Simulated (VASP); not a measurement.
# NiTe2 under strain, part 3 of 5

How does the pressure of NiTe2 answer to a change of volume? The bands are shown for each cell. All runs use r2SCAN. Left out of this account: 1 further run (fields: a reference on another mesh). The start is a cell from a database of measured crystal structures.

VASP 6.6.1; r2SCAN, spin-polarised from a ferromagnetic start (one magnetic atom a cell); plane waves and PAW (Ni, Te).

Still holding for the runs below: The k-mesh is coarse for a metal. Spin-orbit coupling is off here; with elements this heavy it splits and shifts levels by tenths of an eV or more.

So far, pressure (GPa): step 2 (bands, cell as listed) -0.834; step 3 (cell volume +4.0 %) -3.64.

The database entry behind the starting cell is an old determination (1938), so it need not match the best structure at ambient conditions.

**4. Bands, volume times 1.08**

The cell is expanded evenly, with fractional positions held.

The input, INCAR:

```
SYSTEM = NiTe2
PREC = Accurate
ENCUT = 400
EDIFF = 1E-06
NELM = 100
ISMEAR = -1
SIGMA = 0.05
LREAL = .FALSE.
ALGO = Normal
METAGGA = R2SCAN
LASPH = .TRUE.
NBANDS = 26
ISPIN = 2
MAGMOM = 1 0 0
LMAXMIX = 4
LORBIT = 11
LWAVE = .FALSE.
LCHARG = .FALSE.
KPAR = 4
```

The input, POSCAR:

```
NiTe2
1.0
    3.9695381626      0.0000000000      0.0000000000
   -1.9847690813      3.4377208901      0.0000000000
    0.0000000000      0.0000000000      5.4459313950
Ni Te
1 2
Direct
    0.0000000000      0.0000000000      0.0000000000
    0.3333333333      0.6666666667      0.2500000000
    0.6666666667      0.3333333333      0.7500000000
```

The input, KPOINTS:

```
Automatic mesh
0
Gamma
9 9 6
0 0 0
```

The input, KPOINTS_OPT:

```
Line mode
16
Line-mode
Reciprocal
  0.00000000   0.00000000   0.00000000 GAMMA
  0.50000000   0.00000000   0.00000000 M

  0.50000000   0.00000000   0.00000000 M
  0.33333333   0.33333333   0.00000000 K

  0.33333333   0.33333333   0.00000000 K
  0.00000000   0.00000000   0.00000000 GAMMA

  0.00000000   0.00000000   0.00000000 GAMMA
  0.00000000   0.00000000   0.50000000 A

  0.00000000   0.00000000   0.50000000 A
  0.50000000   0.00000000   0.50000000 L

  0.50000000   0.00000000   0.50000000 L
  0.33333333   0.33333333   0.50000000 H

  0.33333333   0.33333333   0.50000000 H
  0.00000000   0.00000000   0.50000000 A

  0.50000000   0.00000000   0.50000000 L
  0.50000000   0.00000000   0.00000000 M

  0.33333333   0.33333333   0.00000000 K
  0.33333333   0.33333333   0.50000000 H
```

PAW data sets: Ni and Te (PBE family, release 64).

On the command line:

```bash
> mpirun -np 4 vasp_std
```

The log of the run:

```text
[... set-up lines as in an earlier step ...]
 entering main loop
       N       E                     dE             d eps       ncg     rms          rms(c)
DAV:   1     0.515419629713E+02    0.51542E+02   -0.70351E+03  6480   0.619E+02
DAV:   2    -0.596720236207E+02   -0.11121E+03   -0.10282E+03  7178   0.162E+02
DAV:   3    -0.674389150042E+02   -0.77669E+01   -0.76366E+01  8016   0.481E+01
DAV:   4    -0.675954533474E+02   -0.15654E+00   -0.15639E+00  7820   0.685E+00
DAV:   5    -0.676006803099E+02   -0.52270E-02   -0.52265E-02  8496   0.131E+00    0.136E+01
DAV:   6    -0.699161861566E+02   -0.23155E+01   -0.34499E+01  7758   0.863E+01    0.249E+01
DAV:   7    -0.637046014857E+02    0.62116E+01   -0.60901E+00  8134   0.421E+01    0.747E+00
DAV:   8    -0.633971778049E+02    0.30742E+00   -0.24795E+00  8220   0.233E+01    0.438E+00
DAV:   9    -0.633434409251E+02    0.53737E-01   -0.38012E-01  8612   0.649E+00    0.137E+00
DAV:  10    -0.633462731287E+02   -0.28322E-02   -0.36147E-02  9834   0.180E+00    0.590E-01
DAV:  11    -0.633477242560E+02   -0.14511E-02   -0.36432E-03  7982   0.357E-01    0.322E-01
DAV:  12    -0.633476624115E+02    0.61844E-04   -0.19740E-04  8190   0.112E-01    0.169E-01
DAV:  13    -0.633475156654E+02    0.14675E-03   -0.16773E-04  8278   0.164E-01    0.765E-02
DAV:  14    -0.633474814381E+02    0.34227E-04   -0.10391E-04  8960   0.116E-01    0.144E-02
DAV:  15    -0.633474864544E+02   -0.50163E-05   -0.19536E-05  9736   0.293E-02    0.699E-03
DAV:  16    -0.633474875620E+02   -0.11076E-05   -0.60026E-07  4004   0.546E-03    0.436E-03
DAV:  17    -0.633474879198E+02   -0.35775E-06   -0.14003E-07  3606   0.337E-03
   1 F= -.63347488E+02 E0= -.63339778E+02  d E =-.154193E-01  mag=     0.1111
 Start KPOINTS_OPT (optional k-point list driver)
k-point batch [1-62\144]
       N       E                     dE             ncg
DAV:   1     0.111684928547E+05   -0.10379E+05     6448
DAV:   2     0.416826596764E+04   -0.70002E+04     7168
DAV:   3     0.365791982440E+04   -0.51035E+03     7868
DAV:   4     0.364736214967E+04   -0.10558E+02     8010
DAV:   5     0.364701661240E+04   -0.34554E+00     8392
DAV:   6     0.364699924816E+04   -0.17364E-01     8780
DAV:   7     0.364699875517E+04   -0.49299E-03     8664
DAV:   8     0.364699874520E+04   -0.99718E-05     6148
DAV:   9     0.364699874491E+04   -0.28995E-06     5144
[...]
k-point batch [125-144\144]
       N       E                     dE             ncg
DAV:   1     0.275233437459E+05   -0.98114E+04     2088
DAV:   2     0.252818012769E+05   -0.22415E+04     2400
DAV:   3     0.251254953085E+05   -0.15631E+03     2558
DAV:   4     0.251222872610E+05   -0.32080E+01     2572
DAV:   5     0.251221765432E+05   -0.11072E+00     2744
DAV:   6     0.251221711082E+05   -0.54350E-02     2828
DAV:   7     0.251221709034E+05   -0.20484E-03     2930
DAV:   8     0.251221708994E+05   -0.39662E-05     2194
DAV:   9     0.251221708993E+05   -0.59466E-07     2016
```

Elapsed: 7.2 min, on 4 MPI ranks of AMD EPYC 7R43, shared host; peak memory 1.3 GiB.

OUTCAR, selected parts (step 4):

```text
  LATTYP: Found a hexagonal cell.
 ALAT       =     3.9695381626
 C/A-ratio  =     1.3719307315

The static configuration has the point symmetry D_3d.

 Found     62 irreducible k-points:

   ENCUT  =  400.0 eV  29.40 Ry    5.42 a.u.   6.47  6.47  8.88*2*pi/ulx,y,z

   NELECT =      22.0000    total number of electrons

 E-fermi :   6.8544

 spin component 1
 k-point     1 :       0.0000    0.0000    0.0000
  band No.  band energies     occupation
    ...
      4       3.3928      1.00000
      5       3.3929      1.00000
      6       4.6938      1.00000
      7       4.6938      1.00000
      8       5.0965      1.00000
      9       7.0201      0.03507
     10       7.0201      0.03507
     11       7.5944      0.00000
     12       7.5945      0.00000
     13       8.9175      0.00000
    ...

 k-point     2 :       0.1111   -0.0000    0.0000
  band No.  band energies     occupation
    ...
      6       4.6085      1.00000
      7       4.6456      1.00000
      8       5.0381      1.00000
      9       6.0150      1.00000
     10       6.4569      0.99965
     11       7.3350      0.00007
     12       8.0190      0.00000
     13       8.8019      0.00000
     14      11.6949      0.00000
     15      12.6084      0.00000
    ...

 k-point     3 :       0.2222   -0.0000    0.0000
  band No.  band energies     occupation
    ...
      7       4.5174      1.00000
      8       4.8365      1.00000
      9       5.2648      1.00000
     10       5.7278      1.00000
     11       6.4362      0.99977
     12       8.3164      0.00000
     13       8.3801      0.00000
     14      11.3655      0.00000
     15      13.5222      0.00000
     16      13.9597      0.00000
    ...

 k-point     4 :       0.3333    0.0000    0.0000
  band No.  band energies     occupation
    ...
      7       4.3402      1.00000
      8       4.6386      1.00000
      9       5.0689      1.00000
     10       5.1563      1.00000
     11       5.5420      1.00000
     12       7.5122      0.00000
     13       8.5279      0.00000
     14      10.7362      0.00000
     15      13.3106      0.00000
     16      13.4068      0.00000
    ...

  Total       -2.8273236     -2.8273236     -2.4547213      0.0000000      0.0000000      0.0000000
  in kB      -60.9541591    -60.9541591    -52.9212399      0.0000000      0.0000000      0.0000000
  external PRESSURE =     -58.2765194 kB  Pullay stress =       0.0000000 kB

  energy-cutoff  :      400.00
  volume of cell :       74.32
      direct lattice vectors                 reciprocal lattice vectors
     3.969538163  0.000000000  0.000000000     0.251918475  0.145445199  0.000000000
    -1.984769081  3.437720890  0.000000000     0.000000000  0.290890399  0.000000000
     0.000000000  0.000000000  5.445931395     0.000000000  0.000000000  0.183623319

 POSITION                                       TOTAL-FORCE (eV/Angst)
 -----------------------------------------------------------------------------------
      0.00000      0.00000      0.00000         0.000000     -0.000000      0.000000
     -0.00000      2.29181      1.36148         0.000000      0.000000     -0.686018
      1.98477      1.14591      4.08445        -0.000000     -0.000000      0.686018
 -----------------------------------------------------------------------------------
    total drift:                               -0.000000     -0.000000     -0.000000

  FREE ENERGIE OF THE ION-ELECTRON SYSTEM (eV)
  ---------------------------------------------------
  free  energy   TOTEN  =       -63.3474879198 eV

  energy  without entropy=      -63.3320686564  energy(sigma->0) =      -63.33977829

 total charge
# of ion       s       p       d       tot
------------------------------------------
    1        0.408   0.436   8.341   9.185
    2        1.406   1.876   0.047   3.329
    3        1.406   1.876   0.047   3.329
--------------------------------------------------
tot          3.219   4.189   8.435  15.843

 magnetization (x)
# of ion       s       p       d       tot
------------------------------------------
    1        0.000  -0.001   0.129   0.128
    2        0.002  -0.009   0.000  -0.008
    3        0.002  -0.009   0.000  -0.008
--------------------------------------------------
tot          0.004  -0.020   0.129   0.113

[... 4 parts as in an earlier step ...]

[... 10 further parts left out ...]
```

The cell holds one magnetic atom, so no antiferromagnetic order fits into it.

This step gave:

```
SCF cycles                                        : 17
free energy (TOTEN)                               : -63.3475 eV
energy at zero smearing                           : -63.3398 eV
Fermi energy                                      : 6.854 eV
pressure                                          : -5.828 GPa
moment of the cell, from the last line of the log : 0.1111 μB
```

Spin moment in the PAW sphere by atom:

| atom | spin moment in the PAW sphere (μB) |
| --- | --- |
| Ni1 | 0.128 |
| Te2 | -0.008 |
| Te3 | -0.008 |

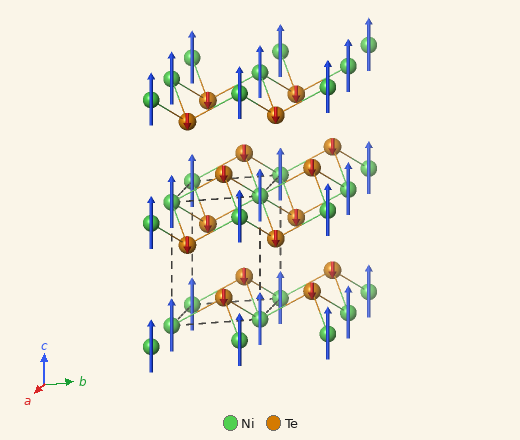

Spin moment in the PAW sphere as arrows, the longest 0.128 μB. Up and down stand for the sign. Arrows give size and sign along the axis of quantisation, drawn up and down the page. Each arrow also spans its atom, so small moments look longer than they are. The two directions have two colours. Bonds to atoms that aren't drawn are left out. 2×2×2 cells are drawn. Some periodic images of atoms are drawn too.

Spin up. The electronic bands at the labelled points (eV, zero at the Fermi level; # counts the bands kept):

| point | #6 | #7 | #8 | #9 | #10 | #11 | #12 | #13 |
| --- | --- | --- | --- | --- | --- | --- | --- | --- |
| Γ | -1.76 | 0.17 | 0.17 | 0.74 | 0.74 | 2.06 | 4.12 | 5.47 |
| M | -2.78 | -2.04 | -1.99 | -1.81 | -0.05 | 1.72 | 3.57 | 6.10 |
| K | -2.09 | -1.97 | -1.51 | -1.51 | -0.46 | -0.46 | 3.42 | 7.58 |
| Γ | -1.76 | 0.17 | 0.17 | 0.74 | 0.74 | 2.06 | 4.12 | 5.47 |
| A | -1.75 | -0.96 | -0.37 | -0.37 | 1.39 | 1.39 | 5.06 | 5.71 |
| L | -2.04 | -1.98 | -1.97 | -0.45 | 0.32 | 0.93 | 4.43 | 5.39 |
| H | -2.45 | -2.05 | -1.82 | -1.82 | 1.84 | 1.84 | 6.93 | 7.03 |
| A | -1.75 | -0.96 | -0.37 | -0.37 | 1.39 | 1.39 | 5.06 | 5.71 |
| jump to L | -2.04 | -1.98 | -1.97 | -0.45 | 0.32 | 0.93 | 4.43 | 5.39 |
| M | -2.78 | -2.04 | -1.99 | -1.81 | -0.05 | 1.72 | 3.57 | 6.10 |
| jump to K | -2.09 | -1.97 | -1.51 | -1.51 | -0.46 | -0.46 | 3.42 | 7.58 |
| H | -2.45 | -2.05 | -1.82 | -1.82 | 1.84 | 1.84 | 6.93 | 7.03 |

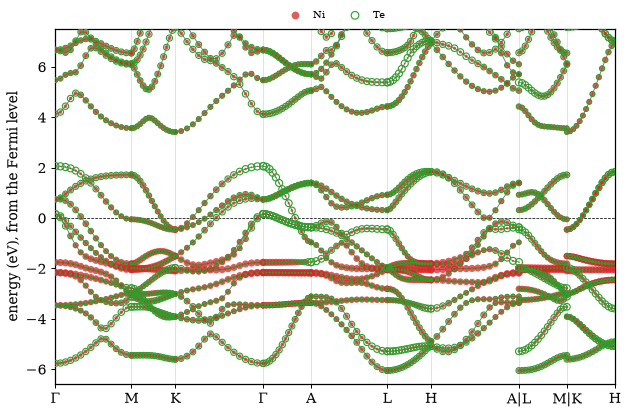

Electronic bands along the path; dots are coloured as in the legend, and their area grows with the weight.

Spin down. The electronic bands at the labelled points (eV, zero at the Fermi level; # counts the bands kept):

| point | #6 | #7 | #8 | #9 | #10 | #11 | #12 | #13 |
| --- | --- | --- | --- | --- | --- | --- | --- | --- |
| Γ | -1.69 | 0.15 | 0.15 | 0.87 | 0.87 | 2.03 | 4.12 | 5.49 |
| M | -2.76 | -1.96 | -1.91 | -1.67 | 0.11 | 1.83 | 3.59 | 6.11 |
| K | -2.02 | -1.99 | -1.46 | -1.46 | -0.23 | -0.23 | 3.43 | 7.59 |
| Γ | -1.69 | 0.15 | 0.15 | 0.87 | 0.87 | 2.03 | 4.12 | 5.49 |
| A | -1.76 | -0.93 | -0.38 | -0.38 | 1.52 | 1.52 | 5.05 | 5.70 |
| L | -1.96 | -1.90 | -1.89 | -0.47 | 0.47 | 1.05 | 4.45 | 5.40 |
| H | -2.21 | -1.98 | -1.74 | -1.74 | 1.92 | 1.92 | 6.96 | 7.04 |
| A | -1.76 | -0.93 | -0.38 | -0.38 | 1.52 | 1.52 | 5.05 | 5.70 |
| jump to L | -1.96 | -1.90 | -1.89 | -0.47 | 0.47 | 1.05 | 4.45 | 5.40 |
| M | -2.76 | -1.96 | -1.91 | -1.67 | 0.11 | 1.83 | 3.59 | 6.11 |
| jump to K | -2.02 | -1.99 | -1.46 | -1.46 | -0.23 | -0.23 | 3.43 | 7.59 |
| H | -2.21 | -1.98 | -1.74 | -1.74 | 1.92 | 1.92 | 6.96 | 7.04 |

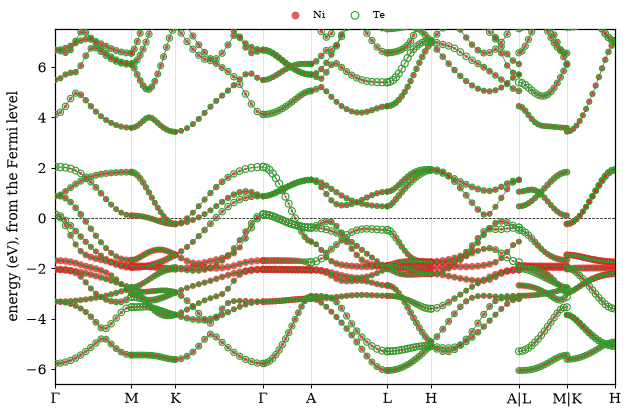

Electronic bands along the path; dots are coloured as in the legend, and their area grows with the weight.

Force by atom:

| atom | x (eV/Å) | y (eV/Å) | z (eV/Å) | size |
| --- | --- | --- | --- | --- |
| Ni1 | 0.000 | 0.000 | 0.000 | 0.000 |
| Te2 | 0.000 | 0.000 | -0.686 | 0.686 |
| Te3 | 0.000 | 0.000 | 0.686 | 0.686 |

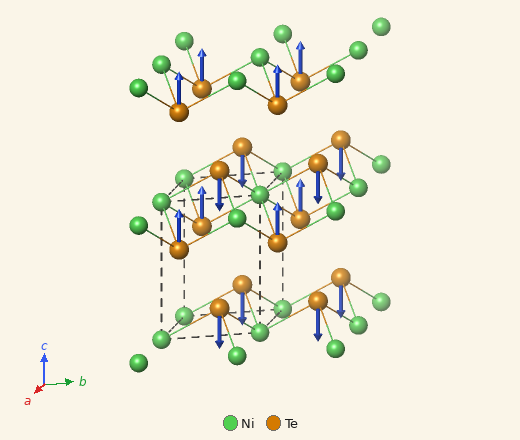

Force as arrows, the longest 0.686 eV/Å. Bonds to atoms that aren't drawn are left out. 2×2×2 cells are drawn. Some periodic images of atoms are drawn too.

 The pressure is -5.83 GPa.

(Part 3 of 5 ends here.)

[Lines on the potential files, build, host, timing and source positions are cut from VASP's logs without a mark.]

[Logs are printed without paths, hosts, clocks, repeated set-up lines and the standing remarks that a program may print on its own settings, such as how far it seeks lower states.]

[Hosts, paths, dates, database ids (printed as entryN), source tags and the programs' standing remarks are cut or masked in the printed files.]

[A measured line is paired with the nearest computed mode of its activity, which favours agreement.]

[In band tables of VASP the shares of atoms and orbitals are scaled to a sum of 1 inside the atoms' spheres.]
